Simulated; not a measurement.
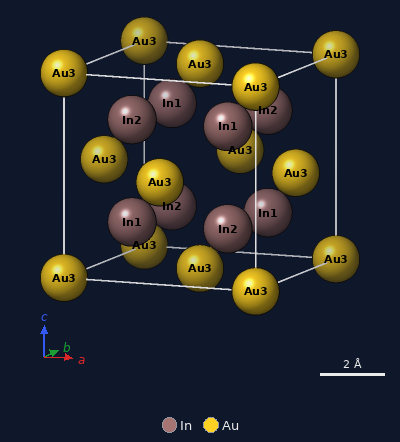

*The structure (spheres-only view of the cell 4 times as large as that of the calculation, set on its symmetry axes, seen slightly off an axis; atoms are numbered from 1 in the order of the input).*

In2Au: single-point calculation

System: In2Au (Fm-3m, 3 atoms in the cell).
Method: DFT PBE, scalar-relativistic, plane waves, PAW, no spin polarisation.

The structure derives from an entry of the Crystallography Open Database. It belongs to a series of runs on one base structure; here: input drawn at random. Figures and captions count atoms from 1; the log counts them from 0 in places.

## Input
```yaml
crystal:
  lattice:
    - [0.0, 3.251, 3.251]
    - [3.251, 0.0, 3.251]
    - [3.251, 3.251, 0.0]
  atoms:
    - { symbol: In, position: [0.25, 0.25, 0.25] }
    - { symbol: In, position: [0.75, 0.75, 0.75] }
    - { symbol: Au, position: [0.0, 0.0, 0.0] }
basis: {}
kpoints:
  mp_grid: { grid: [4, 4, 4] }
hamiltonian:
  xc: pbe
scf:
  occupations: { method: gaussian, width: 0.1 }
output:
  forces: true
  stress: true
  eigenvalues: true
```

Run on 1 thread of an x86-64 CPU, shared host.

Command:
```bash
dft run input.yaml --threads 1 --pin off --max-ram 1331MiB --backend cpu --events-out ev --progress --plain --runs-dir out
```

## The program's output
```
Engine: dft, x86_64-unknown-linux-gnu
Pseudopotentials: kind: paw
Pseudopotential: In, paw, valence charge 13, recommended cutoff 420 eV (normal), In.paw
Pseudopotential: Au, paw, valence charge 19, recommended cutoff 420 eV (normal), Au.paw
Functional definition: PBE
  parameter kappa = 0.804
  parameter beta = 0.06672455060314922
  exchange = pbe_x(kappa = kappa, mu = beta*pi^2/3)
  correlation = pbe_c(beta = beta)
Crystal: 3 atoms, lattice volume = 68.720 Å³
Basis set: ecut = 420 eV, 1363 PW (Γ), exchange–correlation on 64×64×64 points (8 copies of the dense FFT grid, shifted against one another)
Bands: 27, of which v1, the nominal top of the filled ones, is band 23 counted from 1 (22 counted from 0)
Symmetry: 48 space group operations
Space group: Fm-3m (ITA 225), of the structure as read, at distance tolerance 4.1e-5 Å
k-points: 8 of 64
Non-local potential: In, projectors of the file, l = 0: 2, l = 1: 2, l = 2: 2, l = 3: 2
Non-local potential: Au, projectors of the file, l = 0: 3, l = 1: 2, l = 2: 2, l = 3: 1
PAW form: soft (Blöchl's): semilocal exchange-correlation on the pseudo side does not see the compensation charge
PAW one-centre angular grid: In, 590 points (default); XC on 64 Gauss nodes
PAW one-centre angular grid: Au, 590 points (default); XC on 64 Gauss nodes
Initial density: superposition of atomic densities (neutral atoms: chi_scale 0, normalization atom), corrected by the library's trained network
Initial wavefunctions: pseudopotential atomic-orbital guess
Functional: x = pbe(κ = 0.804, μ = 0.2195149727645171), c = pbe(β = 0.06672455060314922)
SCF iter   1: F=—  HF=-24345.639378 eV  |F-HF|=—  |Δ(HF+E_count)|=         —  Δρ=1.58e-3  dr2=8.46e-4  ethr=1.77e-3  ⟨swp⟩=6.1  Hψ=878  notcnv=0
preconditioner: auto → LDOS  [insulator: Δε(μ)=0.429 eV  Ē_g=13.915 eV  σ=0.100 eV  W_gap=0.72  n_scr=14 (ndim 8)  ℏωp=27.2 eV  f_vac=0.044  D(μ)=1.21/eV (n_scr^D=8)  ε∞_Penn≈4.8  β→1.0]
SCF iter   2: F=—  HF=-24345.640157 eV  |F-HF|=—  |Δ(HF+E_count)|=   7.79e-4  Δρ=6.63e-4  dr2=2.19e-4  ethr=1.88e-6  ⟨swp⟩=2.1  Hψ=462  notcnv=0  defer=1
SCF iter   3: F=—  HF=-24345.640077 eV  |F-HF|=—  |Δ(HF+E_count)|=   8.02e-5  Δρ=1.72e-4  dr2=1.88e-5  ethr=4.86e-7  ⟨swp⟩=2.0  Hψ=356  notcnv=0  defer=1
SCF iter   4: F=—  HF=-24345.640069 eV  |F-HF|=—  |Δ(HF+E_count)|=   7.92e-6  Δρ=3.25e-5  dr2=6.65e-7  ethr=4.19e-8  ⟨swp⟩=2.0  Hψ=346  notcnv=0  defer=1
iter 5 did not close the SCF: its close was put off for the readings that it lacked (scf_convergence_deferred on its scf_iter line)
SCF iter   5: F=-24345.640069 eV  HF=-24345.640069 eV  |F-HF|=1.27e-8  |Δ(HF+E_count)|=   8.15e-8  Δρ=6.31e-6  dr2=2.16e-8  ethr=1.48e-9  ⟨swp⟩=2.0  Hψ=380  notcnv=0  defer=1
SCF iter   6: F=-24345.640069 eV  HF=-24345.640069 eV  |F-HF|=8.00e-11  |Δ(HF+E_count)|=   1.03e-9  Δρ=1.02e-6  dr2=5.63e-10  ethr=4.79e-11  ⟨swp⟩=3.6  Hψ=885  notcnv=0
SCF 1 converged in 6 iterations: F = -24345.640069 eV  dr2 = 5.63e-10
  greatest PAW one-centre occupation: 1.000 electrons in one spin orbital (limit 2), on the Au atom at site 2 (counted from 0), in its partial waves of l = 0
SCF converged after 6 iterations
Free energy (F): -24345.640069 eV
Harris-Foulkes:  -24345.640069 eV  (|F-HF|=8.00e-11)
Internal energy: -24345.634115 eV  (E = F + TS)
E sigma→0 (E₀):  -24345.637092 eV
Entropy (-TS):   -0.005953 eV (-1.984 meV/atom)
Fermi energy:    12.944525 eV
--- Per-component energies (eV) ---
  E_band       = -348.694498
  E_kinetic    = 1092.036321
  E_local      = -4663.295590  (includes V_loc(G=0)·N_el)
  E_nonlocal   = 805.042749
  E_hartree    = 1929.991081
  E_xc         = -660.817043
  E_vxc        = -476.827447  (∫ρ·V_xc dr)
  E_paw        = -18014.611913  (= ΣΔE_a)
  E_vpaw       = -965.634823  (= ΣTr[D̂ρ^β])
  E_aug_tail   = 0.001469  (compensation charges beyond the density's cutoff)
  E_ewald      = -4833.981188
  E_smearing   = -0.005953  (= −TS)
  E_closure    = 0.000000  (closes the sum)
  Σ components = -24345.640069   (vs F -24345.640069, Δ=0.00e0)
--- Forces (eV/Å), atoms counted from 1 ---
  atom   1  In     0.00000000    -0.00000000    -0.00000000
  atom   2  In     0.00000000    -0.00000000    -0.00000000
  atom   3  Au    -0.00000000     0.00000000    -0.00000000
  max |Σ_I F_I| component: 2.22e-16 eV/Å
--- Stress (GPa, compression-positive) ---
        5.663067       0.000000       0.000000
        0.000000       5.663067      -0.000000
        0.000000       0.000000       5.663067
  P = ⅓ Tr σ = 5.6631 GPa (56.631 kbar)
--- Band table (eV; the first three rows and the last of 8) ---
  k-point 0: bands = ["-93.4463", "-44.8676", "-44.8676", "-44.8676", "-1.9340", "-1.9340", "-1.7811", "-1.7811", "-1.7811", "-1.5037", "-1.5037", "-1.5037", "-1.3019", "-1.3019", "2.9804", "7.3413", "7.3413", "7.3413", "8.1962", "8.1962", "13.3365", "16.1034", "16.1034", "16.1034", "16.7582", "16.7582", "16.7582"]
  k-point 1: bands = ["-93.4463", "-44.8678", "-44.8676", "-44.8676", "-1.8443", "-1.8443", "-1.7706", "-1.7386", "-1.7386", "-1.5411", "-1.5411", "-1.5299", "-1.3997", "-1.3997", "3.7118", "6.9416", "7.5063", "7.5063", "8.1474", "8.1474", "11.0050", "14.4129", "14.6290", "14.6290", "16.6664", "17.0883", "17.0883"]
  k-point 2: bands = ["-93.4463", "-44.8679", "-44.8676", "-44.8676", "-1.7024", "-1.6477", "-1.6477", "-1.6422", "-1.6422", "-1.6324", "-1.6324", "-1.6179", "-1.6037", "-1.6037", "5.0186", "6.5623", "7.6084", "7.6084", "8.1898", "8.1898", "8.3173", "13.8590", "13.8590", "14.7894", "15.8226", "16.6432", "16.6432"]
  k-point 7: bands = ["-93.4463", "-44.8678", "-44.8678", "-44.8677", "-1.7890", "-1.7890", "-1.7771", "-1.7151", "-1.6251", "-1.6251", "-1.5835", "-1.5296", "-1.4695", "-1.4695", "6.5479", "6.5479", "7.4774", "7.6023", "8.0424", "8.4281", "9.0820", "9.0820", "10.8681", "16.6674", "16.6674", "18.0743", "18.8360"]
```

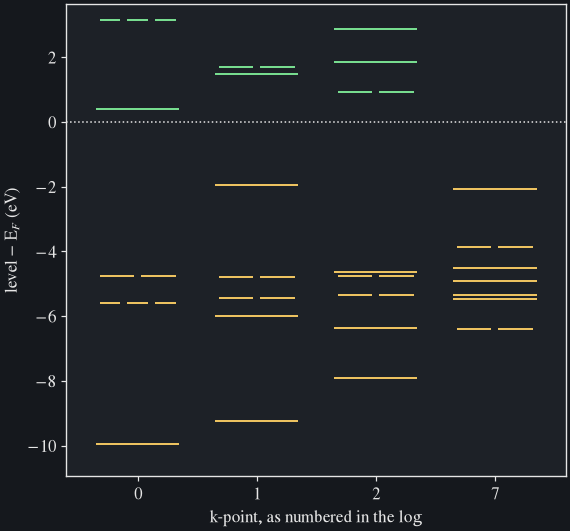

*Kohn–Sham levels near the Fermi level (dotted) at the few k-points that the log prints; levels within 0.02 eV of each other stand side by side.*

The system is metallic on the full mesh.

## Results in brief

- outcome: converged
- space group (tolerance 0.01 Å): Fm-3m (225)
- electrons treated: 45
- free energy: −24345.6401 eV
- Fermi energy: 12.945 eV
- gap on the k-point mesh: none (metallic)
- pressure: 5.66 GPa
- largest force (length of the vector): under 0.001 eV/Å
- wall time: 2.7 s
- peak memory: 0.34 GiB

## Remarks

Spin–orbit coupling is left out, which matters for Au. The cell is under a pressure of 5.7 GPa at this level, so it is not at its equilibrium volume.
